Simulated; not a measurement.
# MgO: single points about a listed cell

How do energy, forces, pressure and gap of MgO change under further strains and shifts, swapped elements, distortions that keep the symmetry? Each case is one self-consistent run.

Program: an electronic-structure code. Level of theory: DFT PBE, scalar-relativistic, plane waves, PAW. These are calculated values, not measurements.

## (1) The system as given

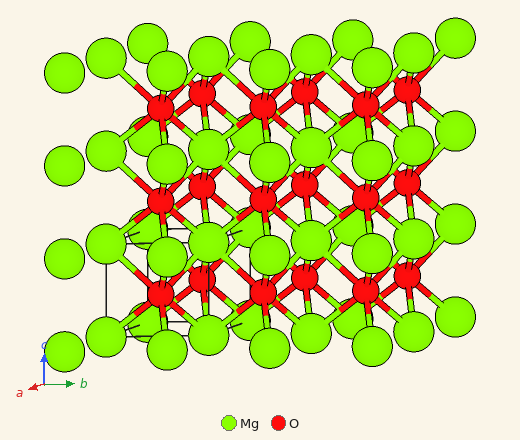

The starting structure, seen slightly off an axis (magnesium green, oxygen red). 2×3×3 cells are drawn. Atoms on the faces are drawn again on the opposite ones.

Coordinates:

```cif
data_structure
_symmetry_space_group_name_H-M 'P 1'
_symmetry_Int_Tables_number 1
_cell_length_a 2.9380
_cell_length_b 2.9380
_cell_length_c 2.6797
_cell_angle_alpha 90.000
_cell_angle_beta 90.000
_cell_angle_gamma 120.000
_cell_volume 20.03
loop_
_atom_site_label
_atom_site_type_symbol
_atom_site_fract_x
_atom_site_fract_y
_atom_site_fract_z
_atom_site_occupancy
Mg1 Mg 0.00000 0.00000 0.00000 1
O1 O 0.33333 0.66667 0.50000 1
```

The structure comes from the Materials Project (structure only).

## (2) One element swapped, cell strained: Mg → Sr, first probe

Against the listed cell: Sr takes all sites of Mg, and lengths are scaled by 1.157 as a first guess of the size; strain xx, yy, zz, yz, xz, xy = -2.4, -2.4, -2.4, +0.0, +0.0, +0.0 %.

input.yaml reads:

```yaml
crystal:
  lattice:
    - [3.3154523536, 0.0, 0.0]
    - [-1.6577261768, 2.8712659633, 0.0]
    - [0.0, 0.0, 3.0239238096]
  atoms:
    - { symbol: Sr, position: [0.0, 0.0, 0.0] }
    - { symbol: O, position: [0.33333333, 0.66666667, 0.5] }
basis:
  ecutwfc: 420
kpoints:
  mp_grid: { grid: [6, 6, 6] }
hamiltonian:
  xc: pbe
scf:
  occupations: { method: gaussian, width: 0.1 }
output:
  forces: true
  stress: true
  eigenvalues: true
```

Launch:

```console
$ dft run input.yaml --threads 1 --pin off --max-ram 1331MiB --backend cpu --events-out ev --progress --plain --runs-dir out
```

What it wrote (excerpt; [...] marks lines left out):

```text
[...]
SCF converged after 6 iterations
Free energy (F): -4113.874564 eV
[...]
E sigma→0 (E₀):  -4113.874564 eV
Fermi energy:    12.104882 eV
[...]
--- Forces (eV/Å), atoms counted from 1 ---
  atom   1  Sr     0.00000000     0.00000000     0.00000000
  atom   2  O     -0.00000000     0.00000000     0.00000000
[...]
--- Stress (GPa, compression-positive) ---
       20.961623       0.000000      -0.000000
        0.000000      20.961623      -0.000000
       -0.000000      -0.000000      24.199567
  P = ⅓ Tr σ = 22.0409 GPa (220.409 kbar)
--- Band table (eV; the first three rows and the last of 28) ---
  k-point 0: bands = ["-22.2566", "-5.2477", "-3.5986", "-3.5986", "-3.3444", "9.4210", "9.4210", "10.5732", "13.6365", "15.2749", "19.0741", "19.0741"]
[...]
```

Wall time 2.9 s (1 thread of an x86-64 CPU, shared host); peak memory 0.29 GiB.

## (3) One element swapped, cell strained: Mg → Sr

input.yaml: that of step 2 with these lines changed.

```diff
@@ -11,3 +11,3 @@
 kpoints:
-  mp_grid: { grid: [6, 6, 6] }
+  mp_grid: { grid: [9, 9, 8] }
 hamiltonian:
@@ -15,3 +15,3 @@
 scf:
-  occupations: { method: gaussian, width: 0.1 }
+  occupations: { method: gaussian, width: 0.02 }
 output:
@@ -20 +20,2 @@
   eigenvalues: true
+  populations: true
```

Launch:

```console
$ dft run input.yaml --threads 1 --pin off --max-ram 1331MiB --backend cpu --events-out ev --progress --plain --runs-dir out
```

What it wrote (excerpt; [...] marks lines left out):

```text
Warning: RAYON_NUM_THREADS=1 ignored (pool sized by the plan → 1); use --threads N
[...]
Pseudopotentials: kind: paw
Pseudopotential: Sr, paw, valence charge 10, recommended cutoff 420 eV (normal), Sr.paw
Pseudopotential: O, paw, valence charge 6, recommended cutoff 420 eV (normal), O.paw
Functional definition: PBE
[...]
Crystal: 2 atoms, lattice volume = 28.786 Å³
Basis set: ecut = 420 eV, 575 PW (Γ), exchange–correlation on 48×48×48 points (8 copies of the dense FFT grid, shifted against one another)
Bands: 12, of which v1, the nominal top of the filled ones, is band 8 counted from 1 (7 counted from 0)
Symmetry: 12 space group operations
Space group: P-6m2 (ITA 187), of the structure as read, at distance tolerance 3.1e-5 Å
k-points: 60 of 648 (time reversal used)
[...]
SCF iter   1: F=—  HF=-4113.873723 eV  |F-HF|=—  |Δ(HF+E_count)|=         —  Δρ=3.64e-3  dr2=3.75e-3  ethr=1.77e-3  ⟨swp⟩=9.8  Hψ=6022  notcnv=0
[...]
SCF iter   6: F=-4113.874687 eV  HF=-4113.874687 eV  |F-HF|=1.64e-11  |Δ(HF+E_count)|=   6.32e-9  Δρ=4.32e-7  dr2=4.78e-11  ethr=1.73e-11  ⟨swp⟩=2.5  Hψ=2596  notcnv=0
[...]
SCF converged after 6 iterations
Free energy (F): -4113.874687 eV
[...]
E sigma→0 (E₀):  -4113.874687 eV
Fermi energy:    12.104711 eV
[...]
--- Forces (eV/Å), atoms counted from 1 ---
  atom   1  Sr     0.00000000     0.00000000     0.00000000
  atom   2  O     -0.00000000     0.00000000     0.00000000
[...]
--- Stress (GPa, compression-positive) ---
       20.964282       0.000000      -0.000000
        0.000000      20.964282      -0.000000
       -0.000000      -0.000000      24.192702
  P = ⅓ Tr σ = 22.0404 GPa (220.404 kbar)
--- Band table (eV; the first three rows and the last of 60) ---
  k-point 0: bands = ["-22.2565", "-5.2479", "-3.5986", "-3.5986", "-3.3443", "9.4208", "9.4208", "10.5729", "13.6365", "15.2748", "19.0741", "19.0741"]
[...]
--- Löwdin populations: 2 sites ---
  site symbol       q [e]
     0     Sr      8.2929
     1      O      7.3660
  spilling = 0.021317 (of n_electrons = 16.000000)
```

Wall time 5.6 s (1 thread of an x86-64 CPU, shared host); peak memory 0.32 GiB.

By site:

```
atom  Löwdin electrons
 Sr1              8.29
  O2              7.37
```

The Löwdin counts miss 0.34 of the 16 electrons, which the atomic orbitals do not span, so they are no charges.

## (4) Variant: ecutwfc 44.1 Ry

input.yaml: that of step 3 with these lines changed.

```diff
@@ -9,3 +9,3 @@
 basis:
-  ecutwfc: 420
+  ecutwfc: "44.1 Ry"
 kpoints:
@@ -18,4 +18,3 @@
   forces: true
+  eigenvalues: true
   stress: true
-  eigenvalues: true
-  populations: true
```

Launch:

```console
$ dft run input.yaml --threads 1 --pin off --max-ram 1331MiB --backend cpu --events-out ev --progress --plain --runs-dir out
```

What it wrote:

```text
Warning: RAYON_NUM_THREADS=1 ignored (pool sized by the plan → 1); use --threads N
Engine: dft, x86_64-unknown-linux-gnu
[... 4 set-up lines as earlier in the session ...]
  parameter kappa = 0.804
  parameter beta = 0.06672455060314922
  exchange = pbe_x(kappa = kappa, mu = beta*pi^2/3)
  correlation = pbe_c(beta = beta)
Crystal: 2 atoms, lattice volume = 28.786 Å³
Basis set: ecut = 600.0110667240353 eV, 949 PW (Γ), exchange–correlation on 54×54×50 points (8 copies of the dense FFT grid, shifted against one another)
Bands: 12, of which v1, the nominal top of the filled ones, is band 8 counted from 1 (7 counted from 0)
[... 2 set-up lines as earlier in the session ...]
k-points: 60 of 648 (time reversal used)
Non-local potential: Sr, projectors of the file, l = 0: 3, l = 1: 2, l = 2: 2
Non-local potential: O, projectors of the file, l = 0: 2, l = 1: 2, l = 2: 1
PAW form: soft (Blöchl's): semilocal exchange-correlation on the pseudo side does not see the compensation charge
PAW one-centre angular grid: Sr, 110 points (default); XC on 64 Gauss nodes
PAW one-centre angular grid: O, 110 points (default); XC on 64 Gauss nodes
Initial density: superposition of atomic densities (neutral atoms: chi_scale 0, normalization atom), corrected by the library's trained network
Initial wavefunctions: pseudopotential atomic-orbital guess
Functional: x = pbe(κ = 0.804, μ = 0.2195149727645171), c = pbe(β = 0.06672455060314922)
SCF iter   1: F=—  HF=-4113.880303 eV  |F-HF|=—  |Δ(HF+E_count)|=         —  Δρ=3.95e-3  dr2=4.08e-3  ethr=1.77e-3  ⟨swp⟩=10.2  Hψ=6229  notcnv=0
preconditioner: auto → none  [insulator: Δε(μ)=3.117 eV  Ē_g=16.858 eV  σ=0.020 eV  W_gap=1.00  n_scr=8 (ndim 8)  ℏωp=25.9 eV  f_vac=0.000  D(μ)=0.00/eV (n_scr^D=0)  ε∞_Penn≈3.4]
SCF iter   2: F=—  HF=-4113.880565 eV  |F-HF|=—  |Δ(HF+E_count)|=   2.62e-4  Δρ=7.07e-4  dr2=7.28e-5  ethr=2.55e-5  ⟨swp⟩=2.6  Hψ=1799  notcnv=0
SCF iter   3: F=—  HF=-4113.880650 eV  |F-HF|=—  |Δ(HF+E_count)|=   8.53e-5  Δρ=3.19e-4  dr2=1.41e-5  ethr=4.55e-7  ⟨swp⟩=2.3  Hψ=1173  notcnv=0
SCF iter   4: F=—  HF=-4113.880687 eV  |F-HF|=—  |Δ(HF+E_count)|=   3.63e-5  Δρ=2.85e-5  dr2=1.12e-7  ethr=8.83e-8  ⟨swp⟩=2.1  Hψ=1181  notcnv=0
iter 5 did not close the SCF: its close was put off for the readings that it lacked (scf_convergence_deferred on its scf_iter line)
SCF iter   5: F=-4113.880687 eV  HF=-4113.880687 eV  |F-HF|=3.46e-9  |Δ(HF+E_count)|=   4.13e-7  Δρ=3.45e-6  dr2=1.84e-9  ethr=7.03e-10  ⟨swp⟩=2.1  Hψ=1188  notcnv=0
SCF iter   6: F=-4113.880687 eV  HF=-4113.880687 eV  |F-HF|=9.09e-13  |Δ(HF+E_count)|=   3.89e-9  Δρ=4.75e-7  dr2=5.83e-11  ethr=1.15e-11  ⟨swp⟩=2.5  Hψ=2608  notcnv=0
SCF 1 converged in 6 iterations: F = -4113.880687 eV  dr2 = 5.83e-11
SCF converged after 6 iterations
Free energy (F): -4113.880687 eV
Harris-Foulkes:  -4113.880687 eV  (|F-HF|=9.09e-13)
Internal energy: -4113.880687 eV  (E = F + TS)
E sigma→0 (E₀):  -4113.880687 eV
Fermi energy:    12.104598 eV
--- Per-component energies (eV) ---
  E_band       = -23.688667
  E_kinetic    = 429.501854
  E_local      = -794.075468  (includes V_loc(G=0)·N_el)
  E_nonlocal   = 250.940801
  E_hartree    = 214.155862
  E_xc         = -251.372775
  E_vxc        = -261.927542  (∫ρ·V_xc dr)
  E_paw        = -2852.871856  (= ΣΔE_a)
  E_vpaw       = -76.440569  (= ΣTr[D̂ρ^β])
  E_aug_tail   = 0.000610  (compensation charges beyond the density's cutoff)
  E_ewald      = -1110.159715
  E_smearing   = -0.000000  (= −TS)
  E_closure    = 0.000000  (closes the sum)
  Σ components = -4113.880687   (vs F -4113.880687, Δ=0.00e0)
--- Forces (eV/Å), atoms counted from 1 ---
  atom   1  Sr     0.00000000     0.00000000     0.00000000
  atom   2  O     -0.00000000     0.00000000     0.00000000
  max |Σ_I F_I| component: 5.55e-17 eV/Å
--- Stress (GPa, compression-positive) ---
       20.977314       0.000000      -0.000000
        0.000000      20.977314      -0.000000
       -0.000000      -0.000000      24.210978
  P = ⅓ Tr σ = 22.0552 GPa (220.552 kbar)
--- Band table (eV; the first three rows and the last of 60) ---
  k-point 0: bands = ["-22.2561", "-5.2466", "-3.5982", "-3.5982", "-3.3440", "9.4213", "9.4213", "10.5727", "13.6365", "15.2750", "19.0742", "19.0742"]
  k-point 1: bands = ["-22.2104", "-5.7047", "-3.5588", "-3.5588", "-3.0599", "9.4561", "9.4561", "9.9717", "14.3071", "15.9011", "18.6082", "18.6082"]
  k-point 2: bands = ["-22.0972", "-6.5566", "-3.4616", "-3.4616", "-2.5886", "8.8738", "9.5278", "9.5278", "15.5959", "17.6351", "17.8381", "17.8381"]
  k-point 59: bands = ["-21.6759", "-5.1176", "-5.0886", "-4.5467", "-4.3329", "7.4072", "9.0796", "10.3923", "17.0870", "18.9571", "19.4305", "21.9347"]
```

Wall time 7.2 s (1 thread of an x86-64 CPU, shared host); peak memory 0.34 GiB.

```
    run     ending  energy change  pressure (GPa)  gap (eV)  force (eV/Å)  cycles   time
 step 3  converged              0            22.0      3.06          0.00       6  5.6 s
variant  converged  -3.0 meV/atom            22.1      3.06          0.00       6  7.2 s
```

Changing the cutoff moves the energy by -3.0 meV/atom. More plane waves (600.011 against 420 eV) lower the energy, so the reference carries about that much basis error.

## (5) A change within a subgroup

Against the listed cell: strain xx, yy, zz, yz, xz, xy = -1.6, -1.1, -2.8, +0.3, -0.5, +0.5 %; atoms moved by 0.06 Å root mean square, at most 0.06 Å.

input.yaml reads:

```yaml
crystal:
  lattice:
    - [2.8901017825, 0.0144550628, -0.0140731201]
    - [-1.4325324396, 2.5101262279, 0.0140591061]
    - [-0.0128356672, 0.0073959168, 2.6033895104]
  atoms:
    - { symbol: Mg, position: [0.0106784305, -0.0106784305, -0.0094931276] }
    - { symbol: O, position: [0.3226548995, 0.6773451005, 0.5094931276] }
basis:
  ecutwfc: 420
kpoints:
  mp_grid: { grid: [12, 12, 10] }
hamiltonian:
  xc: pbe
scf:
  occupations: { method: gaussian, width: 0.02 }
output:
  forces: true
  stress: true
  eigenvalues: true
```

Launch:

```console
$ dft run input.yaml --threads 1 --pin off --max-ram 1331MiB --backend cpu --events-out ev --progress --plain --runs-dir out
```

What it wrote (excerpt; [...] marks lines left out):

```text
Warning: 1 symmetry operations that the atoms keep within the bar at which the run's group was sought (crystal.symmetry.tolerance 1.0e-5, or twice it) were not taken beside the 1 unitary ones that the detection took (of a slab, those that keep its plane). If the more symmetric cell is [...]
Warning: RAYON_NUM_THREADS=1 ignored (pool sized by the plan → 1); use --threads N
[...]
[... 1 set-up line as earlier in the session ...]
Pseudopotential: Mg, paw, valence charge 10, recommended cutoff 420 eV (normal), Mg.paw
[... 2 set-up lines as earlier in the session ...]
[...]
Crystal: 2 atoms, lattice volume = 18.940 Å³
Basis set: ecut = 420 eV, 379 PW (Γ), exchange–correlation on 40×40×36 points (8 copies of the dense FFT grid, shifted against one another)
Bands: 12, of which v1, the nominal top of the filled ones, is band 8 counted from 1 (7 counted from 0)
Symmetry: 1 space group operations
Space group: P1 (ITA 1), of the structure as read, at distance tolerance 2.7e-5 Å
k-points: 724 of 1440 (time reversal used)
[...]
SCF iter   1: F=—  HF=-2493.388278 eV  |F-HF|=—  |Δ(HF+E_count)|=         —  Δρ=1.81e-3  dr2=5.03e-4  ethr=1.77e-3  ⟨swp⟩=6.0  Hψ=51027  notcnv=0
[...]
SCF iter   6: F=-2493.389068 eV  HF=-2493.389068 eV  |F-HF|=1.67e-10  |Δ(HF+E_count)|=   6.65e-9  Δρ=1.24e-6  dr2=2.23e-10  ethr=1.84e-11  ⟨swp⟩=1.9  Hψ=26115  notcnv=0
[...]
SCF converged after 6 iterations
Free energy (F): -2493.389068 eV
[...]
E sigma→0 (E₀):  -2493.389068 eV
Fermi energy:    10.392508 eV
[...]
--- Forces (eV/Å), atoms counted from 1 ---
  atom   1  Mg    -0.52537615     0.30334078     0.23271980
  atom   2  O      0.52537733    -0.30334130    -0.23272175
[...]
--- Stress (GPa, compression-positive) ---
        8.097643      -2.551549      -0.917546
       -2.551551       5.151395       0.529547
       -0.917545       0.529546      18.299532
  P = ⅓ Tr σ = 10.5162 GPa (105.162 kbar)
--- Band table (eV; the first three rows and the last of 724) ---
  k-point 0: bands = ["-64.5540", "-31.2978", "-31.2657", "-31.2217", "-9.1242", "7.8536", "7.9101", "8.3362", "12.0723", "20.8174", "24.4486", "24.5091"]
[...]
```

It took 31 s on 1 thread of an x86-64 CPU, shared host; peak memory 0.49 GiB.

## (6) A change within the space group

Against the listed cell: strain xx, yy, zz, yz, xz, xy = +2.4, +2.4, +3.9, +0.0, +0.0, +0.0 %.

input.yaml reads:

```yaml
crystal:
  lattice:
    - [3.009502952, 0.0, 0.0]
    - [-1.504751476, 2.6063060092, 0.0]
    - [0.0, 0.0, 2.7850718144]
  atoms:
    - { symbol: Mg, position: [0.0, 0.0, 0.0] }
    - { symbol: O, position: [0.33333333, 0.66666667, 0.5] }
basis:
  ecutwfc: 420
kpoints:
  mp_grid: { grid: [12, 12, 10] }
hamiltonian:
  xc: pbe
scf:
  occupations: { method: gaussian, width: 0.02 }
output:
  forces: true
  stress: true
  eigenvalues: true
  write_density: true
  write_potential: true
  elf: true
  volumetric_format: npy
```

Launch:

```console
$ dft run input.yaml --threads 1 --pin off --max-ram 1331MiB --backend cpu --events-out ev --progress --plain --runs-dir out
```

What it wrote (excerpt; [...] marks lines left out):

```text
Warning: RAYON_NUM_THREADS=1 ignored (pool sized by the plan → 1); use --threads N
[...]
[... 4 set-up lines as earlier in the session ...]
[...]
Crystal: 2 atoms, lattice volume = 21.845 Å³
Basis set: ecut = 420 eV, 405 PW (Γ), exchange–correlation on 48×48×40 points (8 copies of the dense FFT grid, shifted against one another)
Bands: 12, of which v1, the nominal top of the filled ones, is band 8 counted from 1 (7 counted from 0)
[... 1 set-up line as earlier in the session ...]
Space group: P-6m2 (ITA 187), of the structure as read, at distance tolerance 2.8e-5 Å
k-points: 114 of 1440 (time reversal used)
[...]
SCF iter   1: F=—  HF=-2493.393553 eV  |F-HF|=—  |Δ(HF+E_count)|=         —  Δρ=1.95e-3  dr2=7.12e-4  ethr=1.77e-3  ⟨swp⟩=6.0  Hψ=8033  notcnv=0
[...]
SCF iter   6: F=-2493.393848 eV  HF=-2493.393848 eV  |F-HF|=3.77e-10  |Δ(HF+E_count)|=   7.55e-9  Δρ=1.40e-6  dr2=2.11e-10  ethr=3.53e-10  ⟨swp⟩=5.9  Hψ=7121  notcnv=0
[...]
SCF converged after 6 iterations
Free energy (F): -2493.393848 eV
[...]
E sigma→0 (E₀):  -2493.393848 eV
Fermi energy:    8.080881 eV
[...]
--- Forces (eV/Å), atoms counted from 1 ---
  atom   1  Mg    -0.00000000    -0.00000000    -0.00000000
  atom   2  O      0.00000000     0.00000000     0.00000000
[...]
--- Stress (GPa, compression-positive) ---
       -7.219957      -0.000000       0.000000
       -0.000000      -7.219957       0.000000
        0.000000       0.000000     -16.334017
  P = ⅓ Tr σ = -10.2580 GPa (-102.580 kbar)
--- Band table (eV; the first three rows and the last of 114) ---
  k-point 0: bands = ["-66.7138", "-33.4611", "-33.4611", "-33.4011", "-10.0771", "6.4160", "6.4454", "6.4454", "9.2867", "18.4189", "21.9713", "21.9713"]
[...]
```

Run time: 7.7 s. Hardware: 1 thread of an x86-64 CPU, shared host; peak memory 0.33 GiB.

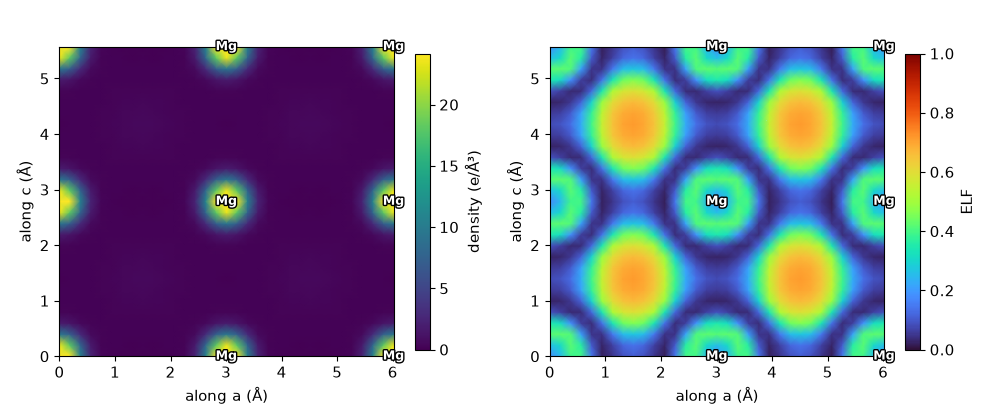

Density (left) and ELF (right) in a lattice plane of the grid's cell (edges 3.01 and 2.79 Å, at 0.000 of the third edge), which holds Mg. Only atoms in the plane are labelled; the density scale stops at 24.17 e/Å³. Both are smooth fields of the valence electrons: close to the nuclei they are not physical.

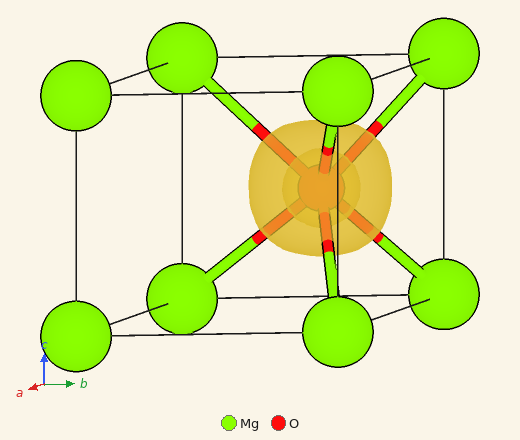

Surface of ELF = 0.77, drawn in one cell.

Maxima of ELF outside the ion cores: 0.83 in the shell around O, 0.6 Å from O.

## (7) Results

| step | case | energy (meV/atom) | pressure (GPa) | largest force (eV/Å) | gap on the mesh (eV) |
| --- | --- | --- | --- | --- | --- |
| 3 | one element swapped, cell strained: Mg → Sr | n/a | 22.0 | 0.00 | 3.06 |
| 5 | a change within a subgroup | +0.0 | 10.5 | 0.65 | 3.36 |
| 6 | a change within the space group | -2.4 | -10.3 | 0.00 | 2.41 |

Energies are counted from step 5, with the smearing taken to zero. Other atoms or functionals have another zero of energy (n/a). 

**Reading.** Among the distorted cells of the listed formula and level the largest force, 0.65 eV/Å, comes in step 5, shared by 2 atoms. Among the distorted cells of the listed formula and level the gap runs from 2.41 eV to 3.36 eV.

The gaps are Kohn-Sham values of a semilocal functional, not quasiparticle or optical gaps. Such gaps usually fall short of the measured ones.
